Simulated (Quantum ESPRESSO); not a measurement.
# SnO monolayer stretched by 4 %: projected density of states

SnO monolayer stretched by 4 %; a = 3.951 Å in the plane. A PBEsol calculation by Quantum ESPRESSO (a plane-wave cutoff of 544 eV and 8 × 8 × 1 k-points). The curves are smoothed (Gaussian, σ = 0.29 eV). Zero is the top of the valence band.

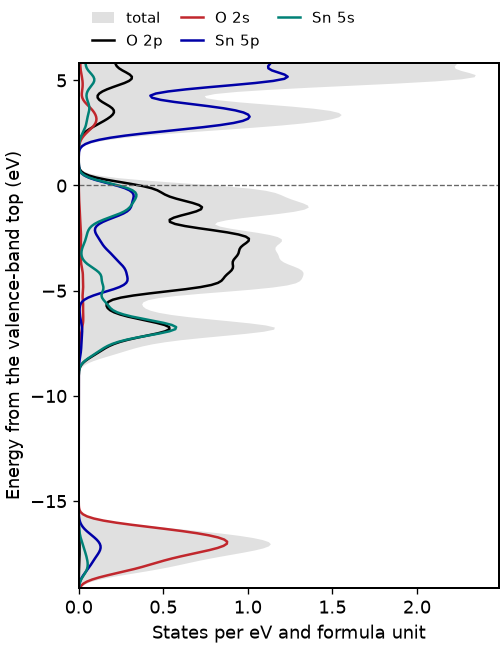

## Read from the plot

1. What are the lowest empty states made of?
2. Where in the plot is the highest peak of filled states, and what makes it?
3. Which shell gives the states between −18.5 and −16.1 eV, and how many electrons per formula unit do they hold?
4. Which shell makes up most of the top of the valence band?

## Answers

1. Mainly Sn 5p (67 %) with O 2p (11 %), counted over 1.5 eV from the edge.
2. Near −1.0 eV; a mix of O 2p (57 %), Sn 5p (21 %) and Sn 5s (21 %).
3. Mainly O 2s (77 %) with Sn 5p (10 %); 2 electrons.
4. A mix of O 2p (45 %), Sn 5s (27 %) and Sn 5p (26 %), counted over the uppermost 1 eV.

PBEsol as a rule gives too small a gap.

Measured cost of this study's runs, whether or not they are used above (PBEsol, SnO, 4 atoms, k-mesh 8×8×1, cutoff 544.2 eV), all on 4 MPI ranks of Arm Neoverse V2, shared host:

| program | run | wall time |
| --- | --- | --- |
| Quantum ESPRESSO's pw.x | SCF | 56 s |
| Quantum ESPRESSO's projwfc.x | projections | 1.2 s |

Each time is that of one step. Some steps read the files of earlier runs, which need not all be listed here.

[This study's Quantum ESPRESSO runs used version 7.5.]
